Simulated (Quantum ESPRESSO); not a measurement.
# Lattice vibrations of LiH along high-symmetry lines

LiH (space group Fm3̄m, No. 225), a = 4.007 Å. The plot shows phonons computed with PBE in Quantum ESPRESSO by linear response on a 4 × 4 × 4 mesh of wavevectors (a plane-wave cutoff of 612 eV and 8 × 8 × 8 k-points), at the computed lattice constants. The density of states beside it is slightly smoothed.

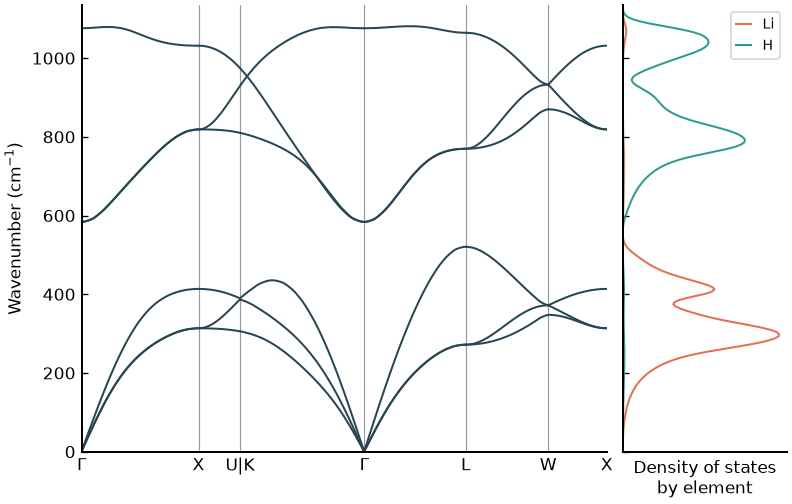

Six branches are drawn, three for each of the two atoms of the primitive cell. On the lines shown the spectrum ends at 1081 cm⁻¹, between Γ and L, about 42 % of the way from Γ. A gap from 521 to 584 cm⁻¹ parts the acoustic from the optical branches. Li has most of the kinetic energy under the gap (nearly 100 %), H over it (nearly 100 %). With these modes the heat capacity at 300 K is 55 % of the Dulong–Petit value.

Measured cost of this study's runs, whether or not they are used above (PBE, LiH, 2 atoms, k-mesh 8×8×8, cutoff 45 Ry), on shared hosts:

| program | run | q-mesh | hardware | wall time |
| --- | --- | --- | --- | --- |
| Quantum ESPRESSO's pw.x | SCF | – | 2 MPI ranks of Intel Xeon Platinum 8488C (Sapphire Rapids) | 1.9 s |
| Quantum ESPRESSO's ph.x | phonons by linear response | 4×4×4 | 2 MPI ranks of Intel Xeon Platinum 8488C (Sapphire Rapids) | 1.8 min |
| Quantum ESPRESSO's matdyn.x | phonon dispersion | 4×4×4 | 1 thread of Intel Xeon Platinum 8488C (Sapphire Rapids) | 0.66 s |

Each time is that of one step. Some steps read the files of earlier runs, which need not all be listed here.

[This study's Quantum ESPRESSO runs used version 7.5.]
